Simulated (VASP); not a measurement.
# Vibrational modes of K₂TiF₆

K₂TiF₆ (space group P3̄m1, No. 164); a = 5.699 Å and c = 4.588 Å. The arrows show how the atoms move in two of the vibrations at the zone centre; half a period later all arrows turn round. Modes computed with r²SCAN in VASP, at the computed lattice constants.

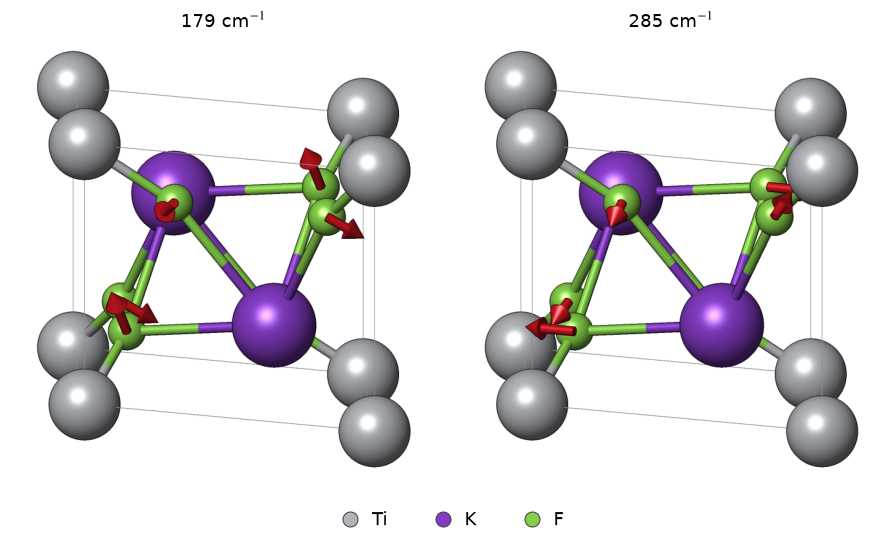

The mode at 179 cm⁻¹ is twofold, so the motion can also point elsewhere; in it F has 99 % of the kinetic energy. The mode at 285 cm⁻¹ is twofold, so the motion can also point elsewhere; in it F has 100 % of the kinetic energy.

Run time: 10 min on 16 MPI ranks of Intel Xeon 6975P-C (Granite Rapids), shared host (VASP, finite displacements, r2SCAN, K2TiF6, 9 atoms, k-mesh 6×6×6, cutoff 520 eV).
